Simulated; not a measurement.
## The complex V_S-Na_Cd in CdS (P6_3mc) at charge −1

One charge state (−1) of a complex in CdS (P6_3mc), run in a cell of 72 host atoms with 1 site emptied and Na put on another atom's site.

Program: an electronic-structure code. Level of theory: plane-wave PAW DFT, r2SCAN and PBEsol; relaxation and single points of a defect supercell at fixed charge in a uniform background. Results are calculated unless marked as measured.

**1. The structure**

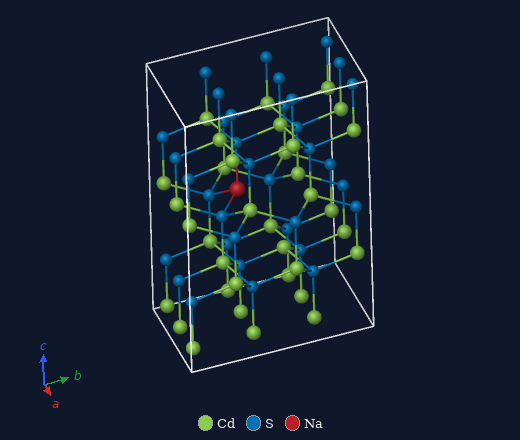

Start, viewed slightly off an axis; cadmium green, sulfur blue, sodium red.

The cell holds 71 atoms: 35 Cd, 35 S and 1 Na. Cell: a = 12.492 Å, b = 12.492 Å, c = 13.535 Å, α = 90.0°, β = 90.0°, γ = 120.0°. It derives from CdS (space group P6_3mc). Nearest the centre at fractional (0.500, 0.333, 0.469): Na30 at 1.27 Å, S32 at 3.20 Å, Cd33 at 3.20 Å, S3 at 3.21 Å, Cd61 at 3.21 Å, Cd37 at 3.21 Å, S27 at 3.21 Å, Cd36 at 3.99 Å. The cell carries charge −1.

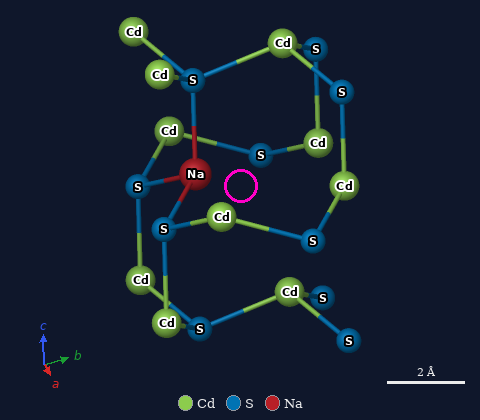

The atoms within 5 Å of the centre. A ring marks the centre wherever it is empty.

The host's dielectric constants go in as inputs: (6.29, 6.29, 6.38) for the electrons alone, (9.82, 9.82, 10.49) with the ions, computed on the host (DFPT, PBEsol, on the r2SCAN cell), and a cell off the functional's own equilibrium shifts the ionic part.

The cell's shortest repeat is 12.5 Å.

**2. Relaxation, r2SCAN**

Each atom starts 0.05 Å or so off its site in a random direction: a symmetric start keeps its symmetry, and would miss off-centre moves and Jahn–Teller distortions. Forces are taken at one point at (¼, ¼, ¼). The cell holds 1 electron more than the neutral one, with a uniform background that keeps it neutral on the whole.

The input, qm1.relax/input.yaml:

```yaml
crystal:
  lattice:
    - [12.49167814, -9.0e-08, 0.0]
    - [-6.245839, 10.81811065, 0.0]
    - [0.0, 0.0, 13.53501593]
  atoms:
    - { symbol: Cd, position: [0.22222222, 0.11111111, 0.25005261] }
    - { symbol: Cd, position: [0.11111111, 0.22222222, 5.261e-05] }
    - { symbol: S, position: [0.22222222, 0.11111111, 0.43844739] }
    - { symbol: S, position: [0.11111111, 0.22222222, 0.18844739] }
    - { symbol: Cd, position: [0.22222222, 0.11111111, 0.75005261] }
    - { symbol: Cd, position: [0.11111111, 0.22222222, 0.50005261] }
    - { symbol: S, position: [0.22222222, 0.11111111, 0.93844739] }
    - { symbol: S, position: [0.11111111, 0.22222222, 0.68844739] }
    - { symbol: Cd, position: [0.22222222, 0.44444444, 0.25005261] }
    - { symbol: Cd, position: [0.11111111, 0.55555556, 5.261e-05] }
    - { symbol: S, position: [0.22222222, 0.44444444, 0.43844739] }
    - { symbol: S, position: [0.11111111, 0.55555556, 0.18844739] }
    - { symbol: Cd, position: [0.22222222, 0.44444444, 0.75005261] }
    - { symbol: Cd, position: [0.11111111, 0.55555556, 0.50005261] }
    - { symbol: S, position: [0.22222222, 0.44444444, 0.93844739] }
    - { symbol: S, position: [0.11111111, 0.55555556, 0.68844739] }
    - { symbol: Cd, position: [0.22222222, 0.77777778, 0.25005261] }
    - { symbol: Cd, position: [0.11111111, 0.88888889, 5.261e-05] }
    - { symbol: S, position: [0.22222222, 0.77777778, 0.43844739] }
    - { symbol: S, position: [0.11111111, 0.88888889, 0.18844739] }
    - { symbol: Cd, position: [0.22222222, 0.77777778, 0.75005261] }
    - { symbol: Cd, position: [0.11111111, 0.88888889, 0.50005261] }
    - { symbol: S, position: [0.22222222, 0.77777778, 0.93844739] }
    - { symbol: S, position: [0.11111111, 0.88888889, 0.68844739] }
    - { symbol: Cd, position: [0.55555556, 0.11111111, 0.25005261] }
    - { symbol: Cd, position: [0.44444444, 0.22222222, 5.261e-05] }
    - { symbol: S, position: [0.55555556, 0.11111111, 0.43844739] }
    - { symbol: S, position: [0.44444444, 0.22222222, 0.18844739] }
    - { symbol: Cd, position: [0.55555556, 0.11111111, 0.75005261] }
    - { symbol: Na, position: [0.44444444, 0.22222222, 0.50005261] }
    - { symbol: S, position: [0.55555556, 0.11111111, 0.93844739] }
    - { symbol: S, position: [0.44444444, 0.22222222, 0.68844739] }
    - { symbol: Cd, position: [0.55555556, 0.44444444, 0.25005261] }
    - { symbol: Cd, position: [0.44444444, 0.55555556, 5.261e-05] }
    - { symbol: S, position: [0.44444444, 0.55555556, 0.18844739] }
    - { symbol: Cd, position: [0.55555556, 0.44444444, 0.75005261] }
    - { symbol: Cd, position: [0.44444444, 0.55555556, 0.50005261] }
    - { symbol: S, position: [0.55555556, 0.44444444, 0.93844739] }
    - { symbol: S, position: [0.44444444, 0.55555556, 0.68844739] }
    - { symbol: Cd, position: [0.55555556, 0.77777778, 0.25005261] }
    - { symbol: Cd, position: [0.44444444, 0.88888889, 5.261e-05] }
    - { symbol: S, position: [0.55555556, 0.77777778, 0.43844739] }
    - { symbol: S, position: [0.44444444, 0.88888889, 0.18844739] }
    - { symbol: Cd, position: [0.55555556, 0.77777778, 0.75005261] }
    - { symbol: Cd, position: [0.44444444, 0.88888889, 0.50005261] }
    - { symbol: S, position: [0.55555556, 0.77777778, 0.93844739] }
    - { symbol: S, position: [0.44444444, 0.88888889, 0.68844739] }
    - { symbol: Cd, position: [0.88888889, 0.11111111, 0.25005261] }
    - { symbol: Cd, position: [0.77777778, 0.22222222, 5.261e-05] }
    - { symbol: S, position: [0.88888889, 0.11111111, 0.43844739] }
    - { symbol: S, position: [0.77777778, 0.22222222, 0.18844739] }
    - { symbol: Cd, position: [0.88888889, 0.11111111, 0.75005261] }
    - { symbol: Cd, position: [0.77777778, 0.22222222, 0.50005261] }
    - { symbol: S, position: [0.88888889, 0.11111111, 0.93844739] }
    - { symbol: S, position: [0.77777778, 0.22222222, 0.68844739] }
    - { symbol: Cd, position: [0.88888889, 0.44444444, 0.25005261] }
    - { symbol: Cd, position: [0.77777778, 0.55555556, 5.261e-05] }
    - { symbol: S, position: [0.88888889, 0.44444444, 0.43844739] }
    - { symbol: S, position: [0.77777778, 0.55555556, 0.18844739] }
    - { symbol: Cd, position: [0.88888889, 0.44444444, 0.75005261] }
    - { symbol: Cd, position: [0.77777778, 0.55555556, 0.50005261] }
    - { symbol: S, position: [0.88888889, 0.44444444, 0.93844739] }
    - { symbol: S, position: [0.77777778, 0.55555556, 0.68844739] }
    - { symbol: Cd, position: [0.88888889, 0.77777778, 0.25005261] }
    - { symbol: Cd, position: [0.77777778, 0.88888889, 5.261e-05] }
    - { symbol: S, position: [0.88888889, 0.77777778, 0.43844739] }
    - { symbol: S, position: [0.77777778, 0.88888889, 0.18844739] }
    - { symbol: Cd, position: [0.88888889, 0.77777778, 0.75005261] }
    - { symbol: Cd, position: [0.77777778, 0.88888889, 0.50005261] }
    - { symbol: S, position: [0.88888889, 0.77777778, 0.93844739] }
    - { symbol: S, position: [0.77777778, 0.88888889, 0.68844739] }
  host:
    repeats: [3, 3, 2]
    atoms:
      - { symbol: Cd, position: [0.66666667, 0.33333333, 0.50010522] }
      - { symbol: Cd, position: [0.33333333, 0.66666667, 0.00010522] }
      - { symbol: S, position: [0.66666667, 0.33333333, 0.87689478] }
      - { symbol: S, position: [0.33333333, 0.66666667, 0.37689478] }
total_charge: -1
basis:
  ecutwfc: 500
  xc_grid: 2
hamiltonian:
  xc: r2scan
  pseudopotentials: { kind: paw, paw: { folder: soft_1 } }
kpoints:
  mp_grid: { grid: [1, 1, 1], shift: [0.25, 0.25, 0.25] }
scf:
  occupations: { method: fixed }
  max_iter: 100
output:
  forces: true
  charged_corrections:
    epsilon: [6.29, 6.29, 6.38]
    static_epsilon: [9.82, 9.82, 10.49]
    defect_position: [0.5, 0.333333, 0.46925]
relax:
  f_tol: 0.02
  max_steps: 80
  random_displacement: { amplitude: 0.05, seed: 6453 }
checkpoint:
  write: "../qm1.relax.run"
  compress: false
  write_wavefunctions: true
  write_every: 100000
```

Command:

```sh
dft run input.yaml --threads 32 --pin off --max-ram 56524MiB --backend cuda --events-out ev --progress --plain --runs-dir out --max-vram 78GiB
```

Numbers of over 12 decimals in the logs are rounded to 6 here.

The program printed:

```text
[... repeated set-up lines and file paths are left out, and long positions are rounded to six places ...]
Engine: dft, aarch64-unknown-linux-gnu
Pseudopotentials: kind: paw
Pseudopotential: Cd, paw, valence charge 20, recommended cutoff 500 eV (meta_gga), soft_1/Cd.paw
Pseudopotential: S, paw, valence charge 6, recommended cutoff 500 eV (meta_gga), soft_1/S.paw
Pseudopotential: Na, paw, valence charge 9, recommended cutoff 500 eV (meta_gga), soft_1/Na.paw
Functional definition: r2SCAN
  parameter k0 = 0.174
  parameter k1 = 0.065
  parameter a1 = 4.9479
  exchange = r2scan_x(k0 = k0, k1 = k1, a1 = a1)
  correlation = r2scan_c
[...]
Crystal: 71 atoms, lattice volume = 1829.073 Å³
Basis set: ecut = 500 eV, 46549 PW (Γ), exchange–correlation on 192×192×200 points (8 copies of the dense FFT grid, shifted against one another)
Bands: 552, of which v1, the nominal top of the filled ones, is band 460 counted from 1 (459 counted from 0)
Symmetry: 1 space group operations
k-points: 1
Non-local potential: Cd, projectors of the file, l = 0: 3, l = 1: 2, l = 2: 2, l = 3: 1
Non-local potential: S, projectors of the file, l = 0: 2, l = 1: 2, l = 2: 1
Non-local potential: Na, projectors of the file, l = 0: 3, l = 1: 2, l = 2: 1
PAW form: soft (Blöchl's): semilocal exchange-correlation on the pseudo side does not see the compensation charge
PAW frozen core: Cd, regenerated for the run's functional (the file was generated under x = pbe(κ = 0.804, μ = 0.219515), c = pbe(β = 0.066725))
PAW frozen core: S, regenerated for the run's functional (the file was generated under x = pbe(κ = 0.804, μ = 0.219515), c = pbe(β = 0.066725))
PAW frozen core: Na, regenerated for the run's functional (the file was generated under x = pbe(κ = 0.804, μ = 0.219515), c = pbe(β = 0.066725))
PAW one-centre angular grid: Cd, 590 points (default); XC on 160 Gauss nodes
PAW one-centre angular grid: S, 302 points (default); XC on 160 Gauss nodes
PAW one-centre angular grid: Na, 302 points (default); XC on 317 of its mesh's 2451 points in the sphere
Initial density: superposition of atomic densities (chi_scale 0.1, normalization cell, long waves kept (reshape's long-wave potential 0.20 eV rms))
Initial wavefunctions: pseudopotential atomic-orbital guess
[...]
Functional: x = r2scan, c = r2scan; τ floored in thin density (d = 2e-4 eV/Å³)
iter 1 solved again at ethr=1.84e-3 eV; its pass at ethr=3.10e-3 eV (dr2=1.69e1 eV) is discarded
SCF iter   1: F=—  HF=-322628.794336 eV  |F-HF|=—  |Δ(HF+E_count)|=         —  Δρ=2.92e-2  dr2=1.69e1  dr2_τ=6.41e-1  ethr=1.84e-3  ⟨swp⟩=1.0  Hψ=2201  notcnv=0  defer=86
preconditioner: auto → Resta (q_TF=auto, 2.433 Å⁻¹)  ε∞=4.3  [insulator: Δε(μ)=1.415 eV  Ē_g=12.052 eV  n_scr=442 (ndim 8)  ℏωp=21.8 eV  f_vac=0.086  ε∞_Penn≈4.3]
SCF iter   2: F=—  HF=-322628.000318 eV  |F-HF|=—  |Δ(HF+E_count)|=   7.94e-1  Δρ=1.56e-2  dr2=4.67e0  dr2_τ=2.76e-1  ethr=1.84e-3  ⟨swp⟩=3.0  Hψ=790  notcnv=0  defer=90
[...]
SCF iter   8: F=-322628.470336 eV  HF=-322628.470337 eV  |F-HF|=7.17e-7  |Δ(HF+E_count)|=   5.80e-6  Δρ=1.07e-5  dr2=2.39e-6  dr2_τ=1.01e-7  ethr=1.09e-9  ⟨swp⟩=5.0  Hψ=1731  notcnv=0
SCF 1 converged in 8 iterations: F = -322628.470336 eV  dr2 = 2.39e-6
  greatest PAW one-centre occupation: 1.002 electrons in one spin orbital (limit 2), on the Na atom at site 29 (counted from 0), in its partial waves of l = 0
relax step   1: F+E_penalty+E_count = -322628.47033638 eV  Δ(F+E_penalty+E_count) = +0.000e0 eV  max|allowed force component| = 8.897e-1 eV/Å  Δτ_max = 0.0000 Å  (8 SCF iters, dr2 threshold 1.00e-5 eV, accepted)
[...]
iter 1 solved again at ethr=4.05e-5 eV; its pass at ethr=3.10e-3 eV (dr2=3.73e-1 eV) is discarded
SCF iter   1: F=—  HF=-322626.381963 eV  |F-HF|=—  |Δ(HF+E_count)|=         —  Δρ=5.61e-3  dr2=3.82e-1  dr2_τ=1.45e1  ethr=4.05e-5  ⟨swp⟩=2.0  Hψ=1982  notcnv=0  defer=90
SCF iter   2: F=—  HF=-322629.532606 eV  |F-HF|=—  |Δ(HF+E_count)|=    3.15e0  Δρ=2.34e-3  dr2=5.63e-2  dr2_τ=1.01e-2  ethr=4.05e-5  ⟨swp⟩=4.0  Hψ=1078  notcnv=0  defer=90
[...]
SCF 2 converged in 6 iterations: F = -322629.563159 eV  dr2 = 1.80e-5
[...]
SCF 3 converged in 6 iterations: F = -322629.944576 eV  dr2 = 1.43e-5
[...]
SCF 4 converged in 7 iterations: F = -322630.087640 eV  dr2 = 7.40e-7
[...]
SCF 5 converged in 7 iterations: F = -322630.105817 eV  dr2 = 1.18e-7
[...]
SCF 6 converged in 7 iterations: F = -322630.107920 eV  dr2 = 2.62e-7
[...]
SCF 7 converged in 7 iterations: F = -322630.111199 eV  dr2 = 5.67e-8
[...]
SCF 8 converged in 2 iterations: F = -322630.111199 eV  dr2 = 2.06e-8
[...]
SCF 9 converged in 2 iterations: F = -322630.111199 eV  dr2 = 9.71e-9
[...]
- { symbol: S, position: [0.226211, 0.447225, 0.935010] }
    - { symbol: S, position: [0.109109, 0.550989, 0.687008] }
    - { symbol: Cd, position: [0.222619, 0.776981, 0.249155] }
    - { symbol: Cd, position: [0.109401, 0.888427, -0.002598] }
    - { symbol: S, position: [0.220134, 0.773518, 0.437991] }
    - { symbol: S, position: [0.113229, 0.890243, 0.186401] }
    - { symbol: Cd, position: [0.221110, 0.774148, 0.747388] }
    - { symbol: Cd, position: [0.106846, 0.884551, 0.499853] }
    - { symbol: S, position: [0.221214, 0.776405, 0.937149] }
    - { symbol: S, position: [0.108822, 0.885950, 0.689787] }
    - { symbol: Cd, position: [0.556576, 0.113091, 0.252224] }
    - { symbol: Cd, position: [0.446011, 0.226780, 0.013332] }
    - { symbol: S, position: [0.556060, 0.104275, 0.437694] }
    - { symbol: S, position: [0.453634, 0.239826, 0.203877] }
    - { symbol: Cd, position: [0.551743, 0.110542, 0.751055] }
    - { symbol: Na, position: [0.448507, 0.233283, 0.491493] }
    - { symbol: S, position: [0.553202, 0.113186, 0.942028] }
    - { symbol: S, position: [0.444463, 0.221848, 0.689832] }
    - { symbol: Cd, position: [0.564492, 0.461651, 0.293653] }
    - { symbol: Cd, position: [0.445335, 0.555955, 0.006415] }
    - { symbol: S, position: [0.449765, 0.556075, 0.195262] }
    - { symbol: Cd, position: [0.553261, 0.439132, 0.754384] }
    - { symbol: Cd, position: [0.476281, 0.543190, 0.480753] }
    - { symbol: S, position: [0.555589, 0.445155, 0.942356] }
    - { symbol: S, position: [0.448863, 0.550518, 0.675596] }
    - { symbol: Cd, position: [0.557432, 0.781803, 0.250166] }
    - { symbol: Cd, position: [0.444428, 0.888675, -0.002606] }
    - { symbol: S, position: [0.556144, 0.772859, 0.438325] }
    - { symbol: S, position: [0.444759, 0.890800, 0.186431] }
    - { symbol: Cd, position: [0.553808, 0.769733, 0.744538] }
    - { symbol: Cd, position: [0.444087, 0.885471, 0.499353] }
    - { symbol: S, position: [0.554233, 0.775152, 0.935625] }
    - { symbol: S, position: [0.444511, 0.886166, 0.689448] }
    - { symbol: Cd, position: [0.891303, 0.113954, 0.248600] }
    - { symbol: Cd, position: [0.777604, 0.224674, -0.001997] }
    - { symbol: S, position: [0.890850, 0.115785, 0.437484] }
    - { symbol: S, position: [0.778851, 0.224420, 0.186726] }
    - { symbol: Cd, position: [0.889471, 0.110911, 0.748675] }
    - { symbol: Cd, position: [0.773884, 0.221775, 0.498696] }
    - { symbol: S, position: [0.889228, 0.112323, 0.937902] }
    - { symbol: S, position: [0.775354, 0.219735, 0.689045] }
    - { symbol: Cd, position: [0.888437, 0.444881, 0.253058] }
    - { symbol: Cd, position: [0.775871, 0.555781, 0.006885] }
    - { symbol: S, position: [0.879191, 0.447100, 0.441322] }
    - { symbol: S, position: [0.773063, 0.555128, 0.195875] }
    - { symbol: Cd, position: [0.883853, 0.444427, 0.743989] }
    - { symbol: Cd, position: [0.733394, 0.542277, 0.481280] }
    - { symbol: S, position: [0.887234, 0.447313, 0.935485] }
    - { symbol: S, position: [0.768557, 0.549948, 0.675808] }
    - { symbol: Cd, position: [0.892319, 0.781112, 0.250575] }
    - { symbol: Cd, position: [0.777079, 0.888682, -0.002780] }
    - { symbol: S, position: [0.882530, 0.772295, 0.438529] }
    - { symbol: S, position: [0.779627, 0.891220, 0.186426] }
    - { symbol: Cd, position: [0.883640, 0.769256, 0.744552] }
    - { symbol: Cd, position: [0.779588, 0.893067, 0.496844] }
    - { symbol: S, position: [0.886625, 0.774767, 0.935733] }
    - { symbol: S, position: [0.778036, 0.888450, 0.686925] }
```

It took 10 s on 1 × NVIDIA GB200 with 32 threads of Arm Neoverse V2, shared host; peak memory 2.8 GiB; 33 s of CPU time.

Step by step:

```tsv
step	energy less that of the first step (eV)	largest force component (eV/Å)
1	0.0000	0.8897
2	-1.0928	0.5642
3	-1.4742	0.2570
4	-1.6173	0.0961
5	-1.6355	0.0620
6	-1.6376	0.0361
7	-1.6409	0.0084
8	-1.6409	0.0084
```

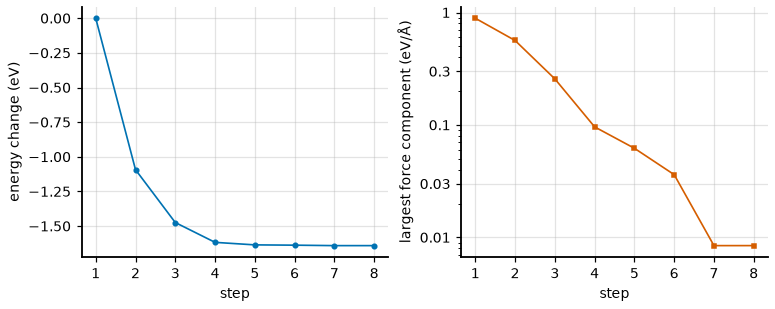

Energy and largest force along the relaxation.

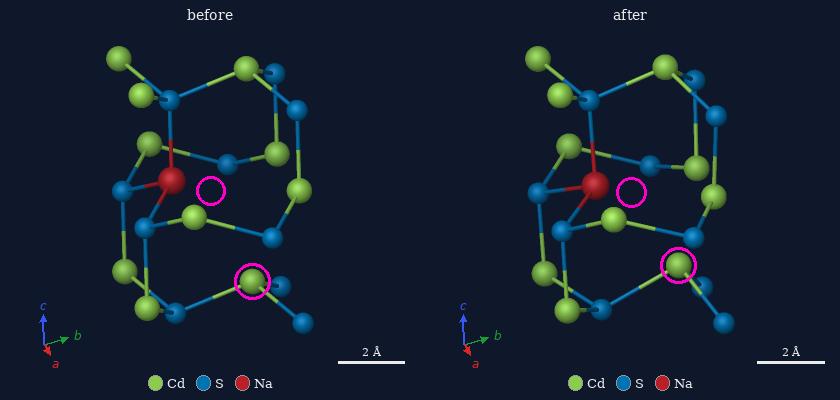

Before and after: the atoms that start within 5 Å of the centre. Cd33, which moves most, is ringed if it is among them. A ring with no atom in it marks the empty centre.

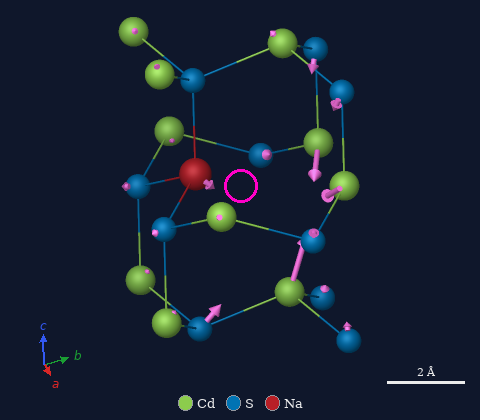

Displacements in the relaxation from the typed sites near the centre, exaggerated, the mean shift taken out; the longest in the cell stands for 0.62 Å. A ring marks the centre wherever it is empty.

The atoms that moved most (Å, from the sites as typed, ahead of the random displacement, the mean shift of all atoms taken out):

```tsv
atom	dx	dy	dz	length
Cd33	0.003	0.190	0.593	0.623
Cd37	0.474	-0.130	-0.258	0.555
Cd61	-0.472	-0.139	-0.251	0.553
S28	0.004	0.195	0.212	0.288
S39	0.086	-0.050	-0.171	0.197
S63	-0.081	-0.056	-0.168	0.195
Cd26	-0.010	0.053	0.183	0.191
Na30	-0.019	0.124	-0.113	0.168
```

The largest force component ends at 0.0085 eV/Å, within the tolerance of 0.02 eV/Å. The energy fell by 1.64 eV, counted from the randomly displaced start.

The atoms nearest to the centre after the run:

```tsv
atom	distance (Å)
Na30	1.124
Cd33	2.752
Cd61	2.780
Cd37	2.786
S32	3.220
S27	3.296
S3	3.323
S28	3.732
```

(Part 1 of 2 ends here.)

[Logs are printed without paths, hosts, clocks, repeated set-up lines and the standing remarks that a program may print on its own settings, such as how far it seeks lower states.]

[Hosts, paths, dates, database ids (printed as entryN), source tags and the programs' standing remarks are cut or masked in the printed files.]

[A defect's name tells the site on which it was built; relaxed atoms can leave that site.]

[For some hosts the program warned that the k-mesh of the response run may be too coarse for force constants and the static dielectric constant; such warnings are not shown here.]
